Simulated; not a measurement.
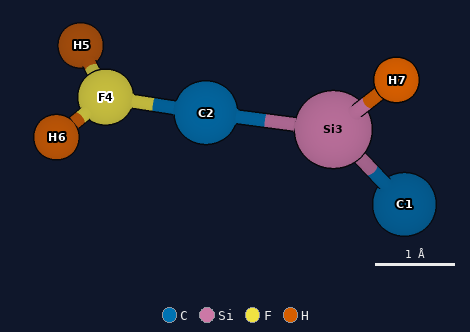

**Figure 1.** The structure as given in the input (ball-and-stick view, seen at a tilt; atoms are numbered from 1 in the order of the input). Bond lengths as drawn: C–F 1.31 Å, C–Si 1.59 to 1.66 Å, F–H 0.91 Å and H–Si 1.46 Å.

C₂H₃FSi: geometry relaxation (part 1 of 2)

- system: C₂H₃FSi
- method: RKS PBE-D4/def2-SVP

Figures and captions count atoms from 1; the log counts them from 0 in places.

Input
```yaml
crystal:
  periodic: [false, false, false]
  atoms:
    - {symbol: C, position_ang: [0.557931, -2.597742, -0.043569]}
    - {symbol: C, position_ang: [-0.161580, 0.173038, -0.004427]}
    - {symbol: Si, position_ang: [0.954569, -1.060697, 0.024980]}
    - {symbol: F, position_ang: [-1.004154, 1.173026, -0.024480]}
    - {symbol: H, position_ang: [-1.271265, 1.566149, -0.800499]}
    - {symbol: H, position_ang: [-1.361390, 1.521075, 0.736667]}
    - {symbol: H, position_ang: [2.409675, -0.921799, 0.114262]}
basis:
  gaussian: {orbitals: def2-SVP}
hamiltonian: {xc: pbe, dispersion: d4}
relax: {f_tol: 0.03, max_steps: 250}
```

Run as:
```bash
dft run in.yaml --threads 2 --pin off --events-out ev --progress --plain --max-ram 4352MiB
```

The program's output
```
Functional definition: PBE
  name "PBE"
  cite "Perdew, Burke & Ernzerhof, Phys. Rev. Lett. 77, 3865 (1996) doi:10.1103/PhysRevLett.77.3865"
  parent pbe
  parameter kappa = 0.804
  parameter beta = 0.06672455060314922
  exchange = pbe_x(kappa = kappa, mu = beta*pi^2/3)
  correlation = pbe_c(beta = beta)
834 factors; their error is unknown
mean field evaluation 1: about -12640.8246 eV, gradient 1.0e2 eV
mean field evaluation 2: about -12332.3969 eV, gradient 2.3e2 eV
mean field evaluation 4: about -12617.5927 eV, gradient 1.2e2 eV
mean field evaluation 8: about -12678.4831 eV, gradient 3.4e0 eV
mean field evaluation 16: about -12678.5839 eV, gradient 3.4e-1 eV
mean field evaluation 32: about -12677.1125 eV, gradient 1.7e1 eV
mean field evaluation 64: about -12678.6016 eV, gradient 3.7e-6 eV
mean field evaluation 96: about -12677.9251 eV, gradient 7.2e0 eV
mean field -12678.60197726 eV, -465.9300287994 hartree, gradient 5.2e-6 eV, S^2 0.000000; 6 other end points of the search recorded, 0 dependent functions left out
the calculation of the forces begins
reference -12678.60201025 eV, -465.9300300115 hartree; 19, 19 occupied and 56, 56 virtual orbitals, 834 factors
relax step   1: F+E_penalty+E_count = -12678.73368196 eV  Δ(F+E_penalty+E_count) = +0.000e0 eV  max|allowed force component| = 9.016e0 eV/Å  Δτ_max = 0.0000 Å  (414 SCF iters, accepted)
these checks for a lower state are left out or cut short: starts, cluster_reference, orbital_swaps, neighbouring_geometries, increment
834 factors; their error is unknown
mean field -12682.47820779 eV, -466.0724776437 hartree, gradient 4.2e-5 eV, S^2 0.000000; 1 other end points of the search recorded, 0 dependent functions left out
[... from here on the field's lines of each further geometry are left out, up to the last ...]
relax step   2: F+E_penalty+E_count = -12682.60648820 eV  Δ(F+E_penalty+E_count) = -3.873e0 eV  max|allowed force component| = 4.518e0 eV/Å  Δτ_max = 0.1995 Å  (105 SCF iters, accepted)
relax step   3: F+E_penalty+E_count = -12684.86126854 eV  Δ(F+E_penalty+E_count) = -2.255e0 eV  max|allowed force component| = 2.951e0 eV/Å  Δτ_max = 0.1943 Å  (43 SCF iters, accepted)
relax step   4: F+E_penalty+E_count = -12685.94161606 eV  Δ(F+E_penalty+E_count) = -1.080e0 eV  max|allowed force component| = 3.001e0 eV/Å  Δτ_max = 0.1950 Å  (43 SCF iters, accepted)
relax step   5: F+E_penalty+E_count = -12687.15571512 eV  Δ(F+E_penalty+E_count) = -1.214e0 eV  max|allowed force component| = 3.092e0 eV/Å  Δτ_max = 0.1951 Å  (41 SCF iters, accepted)
relax step   6: F+E_penalty+E_count = -12688.36010786 eV  Δ(F+E_penalty+E_count) = -1.204e0 eV  max|allowed force component| = 3.246e0 eV/Å  Δτ_max = 0.1953 Å  (43 SCF iters, accepted)
relax step   7: F+E_penalty+E_count = -12689.80779202 eV  Δ(F+E_penalty+E_count) = -1.448e0 eV  max|allowed force component| = 3.987e0 eV/Å  Δτ_max = 0.1950 Å  (42 SCF iters, accepted)
relax step   8: F+E_penalty+E_count = -12690.62687773 eV  Δ(F+E_penalty+E_count) = -8.191e-1 eV  max|allowed force component| = 2.994e0 eV/Å  Δτ_max = 0.1949 Å  (42 SCF iters, accepted)
relax step   9: F+E_penalty+E_count = -12691.01904843 eV  Δ(F+E_penalty+E_count) = -3.922e-1 eV  max|allowed force component| = 2.100e0 eV/Å  Δτ_max = 0.1946 Å  (42 SCF iters, accepted)
relax step  10: F+E_penalty+E_count = -12691.40772124 eV  Δ(F+E_penalty+E_count) = -3.887e-1 eV  max|allowed force component| = 2.225e0 eV/Å  Δτ_max = 0.1913 Å  (41 SCF iters, accepted)
relax step  11: F+E_penalty+E_count = -12691.73918309 eV  Δ(F+E_penalty+E_count) = -3.315e-1 eV  max|allowed force component| = 1.498e0 eV/Å  Δτ_max = 0.1996 Å  (40 SCF iters, accepted)
relax step  12: F+E_penalty+E_count = -12692.06053963 eV  Δ(F+E_penalty+E_count) = -3.214e-1 eV  max|allowed force component| = 9.094e-1 eV/Å  Δτ_max = 0.1950 Å  (34 SCF iters, accepted)
relax step  13: F+E_penalty+E_count = -12692.50083600 eV  Δ(F+E_penalty+E_count) = -4.403e-1 eV  max|allowed force component| = 1.754e0 eV/Å  Δτ_max = 0.1949 Å  (40 SCF iters, accepted)
relax step  14: F+E_penalty+E_count = -12693.27100796 eV  Δ(F+E_penalty+E_count) = -7.702e-1 eV  max|allowed force component| = 3.307e0 eV/Å  Δτ_max = 0.1949 Å  (39 SCF iters, accepted)
relax step  15: F+E_penalty+E_count = -12695.21423491 eV  Δ(F+E_penalty+E_count) = -1.943e0 eV  max|allowed force component| = 3.405e0 eV/Å  Δτ_max = 0.1950 Å  (42 SCF iters, accepted)
relax step  16: F+E_penalty+E_count = -12696.20452837 eV  Δ(F+E_penalty+E_count) = -9.903e-1 eV  max|allowed force component| = 2.555e0 eV/Å  Δτ_max = 0.1950 Å  (37 SCF iters, accepted)
relax step  17: F+E_penalty+E_count = -12696.49976832 eV  Δ(F+E_penalty+E_count) = -2.952e-1 eV  max|allowed force component| = 5.288e0 eV/Å  Δτ_max = 0.1947 Å  (35 SCF iters, accepted)
relax step  18: F+E_penalty+E_count = -12696.88437097 eV  Δ(F+E_penalty+E_count) = -3.846e-1 eV  max|allowed force component| = 1.075e0 eV/Å  Δτ_max = 0.1950 Å  (29 SCF iters, accepted)
relax step  19: F+E_penalty+E_count = -12696.99444899 eV  Δ(F+E_penalty+E_count) = -1.101e-1 eV  max|allowed force component| = 1.027e0 eV/Å  Δτ_max = 0.1745 Å  (37 SCF iters, accepted)
relax step  20: F+E_penalty+E_count = -12697.02805895 eV  Δ(F+E_penalty+E_count) = -3.361e-2 eV  max|allowed force component| = 1.350e0 eV/Å  Δτ_max = 0.1946 Å  (37 SCF iters, accepted)
relax step  21: F+E_penalty+E_count = -12697.14471702 eV  Δ(F+E_penalty+E_count) = -1.167e-1 eV  max|allowed force component| = 2.275e-1 eV/Å  Δτ_max = 0.1999 Å  (35 SCF iters, accepted)
relax step  22: F+E_penalty+E_count = -12697.15581775 eV  Δ(F+E_penalty+E_count) = -1.110e-2 eV  max|allowed force component| = 1.604e-1 eV/Å  Δτ_max = 0.0761 Å  (29 SCF iters, accepted)
relax step  23: F+E_penalty+E_count = -12697.13347327 eV  Δ(F+E_penalty+E_count) = +2.234e-2 eV  max|allowed force component| = 1.966e0 eV/Å  Δτ_max = 0.1941 Å  (36 SCF iters, rejected (line search))
relax step  24: F+E_penalty+E_count = -12697.16931857 eV  Δ(F+E_penalty+E_count) = -1.350e-2 eV  max|allowed force component| = 1.759e-1 eV/Å  Δτ_max = 0.0971 Å  (29 SCF iters, accepted)
relax step  25: F+E_penalty+E_count = -12697.17762107 eV  Δ(F+E_penalty+E_count) = -8.303e-3 eV  max|allowed force component| = 5.311e-1 eV/Å  Δτ_max = 0.0981 Å  (29 SCF iters, accepted)
relax step  26: F+E_penalty+E_count = -12697.17937069 eV  Δ(F+E_penalty+E_count) = -1.750e-3 eV  max|allowed force component| = 4.813e-1 eV/Å  Δτ_max = 0.0141 Å  (31 SCF iters, accepted)
relax step  27: F+E_penalty+E_count = -12697.18948150 eV  Δ(F+E_penalty+E_count) = -1.011e-2 eV  max|allowed force component| = 2.311e-1 eV/Å  Δτ_max = 0.1952 Å  (31 SCF iters, accepted)
relax step  28: F+E_penalty+E_count = -12697.19287378 eV  Δ(F+E_penalty+E_count) = -3.392e-3 eV  max|allowed force component| = 1.790e-1 eV/Å  Δτ_max = 0.0932 Å  (28 SCF iters, accepted)
relax step  29: F+E_penalty+E_count = -12697.19496916 eV  Δ(F+E_penalty+E_count) = -2.095e-3 eV  max|allowed force component| = 1.170e-1 eV/Å  Δτ_max = 0.0782 Å  (29 SCF iters, accepted)
relax step  30: F+E_penalty+E_count = -12697.19808166 eV  Δ(F+E_penalty+E_count) = -3.113e-3 eV  max|allowed force component| = 2.512e-1 eV/Å  Δτ_max = 0.1806 Å  (30 SCF iters, accepted)
relax step  31: F+E_penalty+E_count = -12697.19076261 eV  Δ(F+E_penalty+E_count) = +7.319e-3 eV  max|allowed force component| = 1.114e0 eV/Å  Δτ_max = 0.1982 Å  (38 SCF iters, rejected (line search))
relax step  32: F+E_penalty+E_count = -12697.20237926 eV  Δ(F+E_penalty+E_count) = -4.298e-3 eV  max|allowed force component| = 2.812e-1 eV/Å  Δτ_max = 0.0963 Å  (32 SCF iters, accepted)
relax step  33: F+E_penalty+E_count = -12697.20567586 eV  Δ(F+E_penalty+E_count) = -3.297e-3 eV  max|allowed force component| = 4.913e-1 eV/Å  Δτ_max = 0.0995 Å  (30 SCF iters, accepted)
relax step  34: F+E_penalty+E_count = -12697.20823743 eV  Δ(F+E_penalty+E_count) = -2.562e-3 eV  max|allowed force component| = 4.295e-1 eV/Å  Δτ_max = 0.0362 Å  (31 SCF iters, accepted)
relax step  35: F+E_penalty+E_count = -12697.21750711 eV  Δ(F+E_penalty+E_count) = -9.270e-3 eV  max|allowed force component| = 3.428e-1 eV/Å  Δτ_max = 0.1946 Å  (29 SCF iters, accepted)
relax step  36: F+E_penalty+E_count = -12697.19474760 eV  Δ(F+E_penalty+E_count) = +2.276e-2 eV  max|allowed force component| = 1.458e0 eV/Å  Δτ_max = 0.1910 Å  (37 SCF iters, rejected (line search))
relax step  37: F+E_penalty+E_count = -12697.22669425 eV  Δ(F+E_penalty+E_count) = -9.187e-3 eV  max|allowed force component| = 4.800e-1 eV/Å  Δτ_max = 0.0922 Å  (30 SCF iters, accepted)
relax step  38: F+E_penalty+E_count = -12697.23756542 eV  Δ(F+E_penalty+E_count) = -1.087e-2 eV  max|allowed force component| = 3.096e-1 eV/Å  Δτ_max = 0.1000 Å  (31 SCF iters, accepted)
relax step  39: F+E_penalty+E_count = -12697.24882556 eV  Δ(F+E_penalty+E_count) = -1.126e-2 eV  max|allowed force component| = 6.834e-1 eV/Å  Δτ_max = 0.1465 Å  (29 SCF iters, accepted)
relax step  40: F+E_penalty+E_count = -12697.25612588 eV  Δ(F+E_penalty+E_count) = -7.300e-3 eV  max|allowed force component| = 1.363e0 eV/Å  Δτ_max = 0.1961 Å  (36 SCF iters, accepted)
relax step  41: F+E_penalty+E_count = -12697.27721894 eV  Δ(F+E_penalty+E_count) = -2.109e-2 eV  max|allowed force component| = 1.019e0 eV/Å  Δτ_max = 0.1980 Å  (37 SCF iters, accepted)
relax step  42: F+E_penalty+E_count = -12697.28089323 eV  Δ(F+E_penalty+E_count) = -3.674e-3 eV  max|allowed force component| = 1.455e-1 eV/Å  Δτ_max = 0.1449 Å  (37 SCF iters, accepted)
relax step  43: F+E_penalty+E_count = -12697.29716772 eV  Δ(F+E_penalty+E_count) = -1.627e-2 eV  max|allowed force component| = 5.229e-2 eV/Å  Δτ_max = 0.0837 Å  (30 SCF iters, accepted)
relax step  44: F+E_penalty+E_count = -12697.29753863 eV  Δ(F+E_penalty+E_count) = -3.709e-4 eV  max|allowed force component| = 5.194e-2 eV/Å  Δτ_max = 0.0218 Å  (31 SCF iters, accepted)
relax step  45: F+E_penalty+E_count = -12697.29780204 eV  Δ(F+E_penalty+E_count) = -2.634e-4 eV  max|allowed force component| = 1.924e-2 eV/Å  Δτ_max = 0.0168 Å  (32 SCF iters, accepted)
relax step  46: F+E_penalty+E_count = -12697.29766212 eV  Δ(F+E_penalty+E_count) = +1.399e-4 eV  max|allowed force component| = 7.332e-2 eV/Å  Δτ_max = 0.0335 Å  (31 SCF iters, rejected (line search))
relax step  47: F+E_penalty+E_count = -12697.29801250 eV  Δ(F+E_penalty+E_count) = -2.105e-4 eV  max|allowed force component| = 4.327e-2 eV/Å  Δτ_max = 0.0162 Å  (32 SCF iters, accepted)
the calculation of the forces begins
reference -12697.17243604 eV, -466.6124805718 hartree; 19, 19 occupied and 56, 56 virtual orbitals, 834 factors
relax step  48: F+E_penalty+E_count = -12697.29803960 eV  Δ(F+E_penalty+E_count) = -2.709e-5 eV  max|allowed force component| = 1.996e-2 eV/Å  Δτ_max = 0.0048 Å  (33 SCF iters, accepted)
834 factors; their error is unknown
mean field evaluation 480: about -12697.1724 eV, gradient 1.1e-1 eV
```

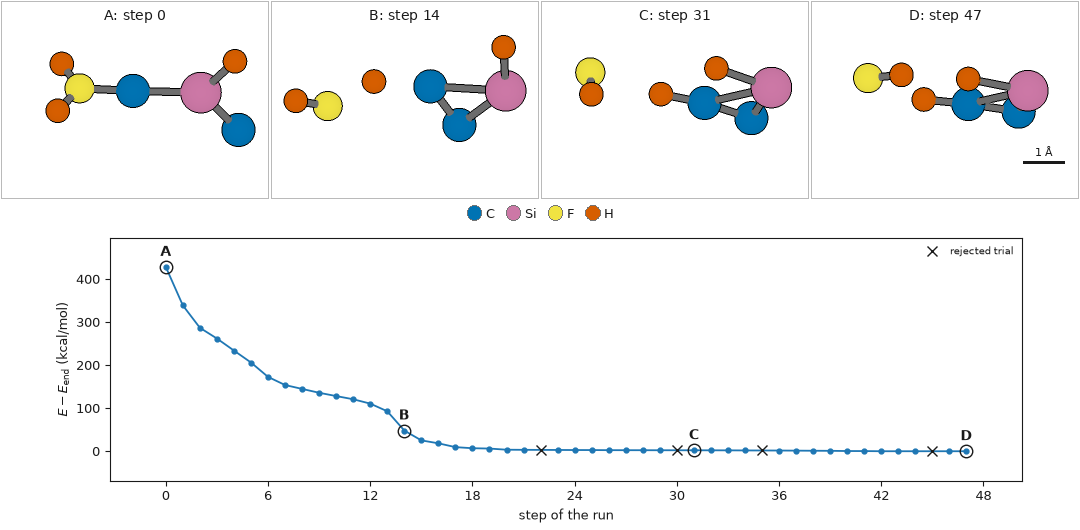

**Figure 2.** Frames of the relaxation (ball-and-stick view, seen at a tilt) above the curves, on which the letters mark them (the first geometry is step 0 here and step 1 in the log).

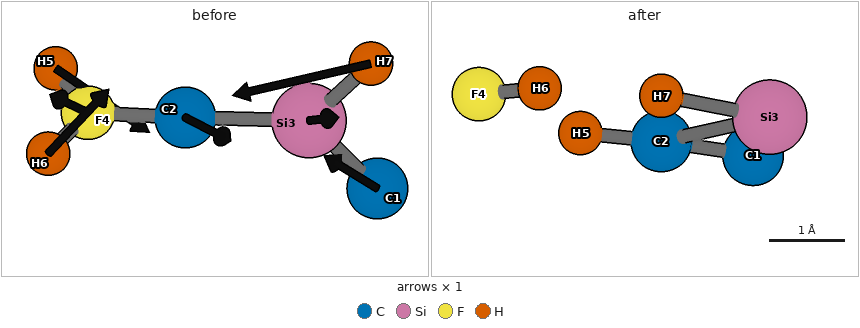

**Figure 3.** Before (left) and after (right) the relaxation, at one scale (ball-and-stick view, seen at a tilt). The black arrows give the displacements, at true length. The largest move after the best rigid fit is that of H7, 1.92 Å. By element the largest moves are H 1.92 Å, C 1.19 Å, F 0.84 Å, Si 0.60 Å. Among the contacts that change: C2–F4 1.308 → 2.949 Å, C1–C2 2.863 → 1.285 Å, F4–H5 0.910 → 2.036 Å, C2–H5 1.951 → 1.096 Å. New bonds form: C1–C2 (2.86 → 1.28 Å), C2–H5 (1.95 → 1.10 Å). Bonds break: C2–F4 (1.31 → 2.95 Å), F4–H5 (0.91 → 2.04 Å). Among the angles that change: C1–Si3–C2 123.3° → 36.6°, C2–Si3–H7 126.7° → 70.8°, C1–Si3–H7 110.0° → 107.5°. After 47 geometry steps the energy has fallen by 428.1 kcal/mol. Largest force component: 9 eV/Å at the start, 0.02 eV/Å at the end. The line search rejected the trial steps at points 22, 30, 35, 45 (counted from 0) and went back. (Atoms are counted from 1 in the order of the input.)

```
mean field -12697.17240993 eV, -466.6124796122 hartree, gradient 9.1e-6 eV, S^2 0.000000; 1 other end points of the search recorded, 0 dependent functions left out
the calculation of the forces begins
reference -12697.17243604 eV, -466.6124805718 hartree; 19, 19 occupied and 56, 56 virtual orbitals, 834 factors
Total energy: -12697.29806571 eV, -466.6170973770 hartree
Atom 0 at     0.301542    -2.051434    -0.524081 Å, force    -0.002065    -0.009112    -0.000751 eV/Å
Atom 1 at    -0.375793    -0.968435    -0.387777 Å, force     0.005010     0.010806     0.002102 eV/Å
Atom 2 at     1.665670    -0.910663     0.195280 Å, force     0.003112    -0.000258    -0.000863 eV/Å
Atom 3 at    -1.142822     1.813176     0.219948 Å, force     0.019956    -0.004204     0.004154 eV/Å
Atom 4 at    -1.096516    -0.143617    -0.341841 Å, force    -0.005357    -0.004356    -0.002722 eV/Å
Atom 5 at    -0.238340     1.588391     0.402806 Å, force    -0.019271     0.005906    -0.003006 eV/Å
Atom 6 at     1.010045     0.525631     0.438598 Å, force    -0.001386     0.001217     0.001087 eV/Å
Dipole moment:     0.219302     0.221313     0.126945 e Å
```

Trajectory as extended XYZ (Å, eV, eV/Å), 29 of the 48 frames kept, from step=1 to step=48
```
7
Properties=species:S:1:pos:R:3:forces:R:3 step=1 energy=-12678.73368
C     0.5579   -2.5977   -0.0436   -3.0591  -8.1277  -0.5266
C    -0.1616    0.1730   -0.0044    5.1364  -6.6013  -2.3398
Si    0.9546   -1.0607    0.0250    3.0000   7.1162   1.4275
F    -1.0042    1.1730   -0.0245    0.3314  -0.9025  -0.7477
H    -1.2713    1.5661   -0.8005   -1.8683   3.0964  -6.7351
H    -1.3614    1.5211    0.7367   -4.8339   4.9804   9.0156
H     2.4097   -0.9218    0.1143    1.2934   0.4385  -0.0939
7
Properties=species:S:1:pos:R:3:forces:R:3 step=3 energy=-12684.86127
C     0.4603   -2.7876   -0.1415   -0.9220   0.6088   0.0596
C    -0.1285   -0.0267   -0.1026    1.2804  -2.9513  -1.2454
Si    1.1401   -1.1432    0.2295    1.5384  -0.2611   0.0679
F    -1.2988    1.0541   -0.0367   -0.8903   1.2418   0.0255
H    -1.2567    1.7601   -0.9686   -0.2318   0.0579  -0.0523
H    -1.4213    1.8486    0.9454   -0.7706   1.0108   0.8459
H     2.6287   -0.8522    0.0775   -0.0042   0.2930   0.2988
7
Properties=species:S:1:pos:R:3:forces:R:3 step=4 energy=-12685.94162
C     0.3493   -2.7524   -0.1330   -0.5611   1.6149   0.1131
C    -0.0992   -0.1921   -0.2017    0.7729  -3.0006  -0.8064
Si    1.2568   -1.1873    0.2263    0.5923  -0.3885  -0.2500
F    -1.2975    1.0805   -0.0190   -0.4957   2.5646  -0.5803
H    -1.2900    1.7845   -0.9780   -0.1659  -1.0785   1.4163
H    -1.5038    1.9354    1.0020   -0.4893   0.1392  -0.1779
H     2.7083   -0.8156    0.1063    0.3468   0.1489   0.2851
7
Properties=species:S:1:pos:R:3:forces:R:3 step=6 energy=-12688.36011
C     0.1924   -2.5589   -0.1259   -0.7350   2.9244  -0.2494
C    -0.0980   -0.5585   -0.3352    0.4251  -3.2455   0.0504
Si    1.4239   -1.2259    0.1925   -0.1797  -0.0401  -0.4168
F    -1.2835    1.2400    0.0154   -0.3383   1.2458  -0.9245
H    -1.3235    1.7357   -0.9158    0.1375  -1.0785   1.6664
H    -1.6154    2.0070    1.0127   -0.1194   0.0887  -0.4083
H     2.8278   -0.7864    0.1593    0.8097   0.1052   0.2822
```

The run behind this (7 atoms in its input) took 60 s of wall time on 2 threads of Arm Neoverse V1. The host was shared, and the program was a development build.
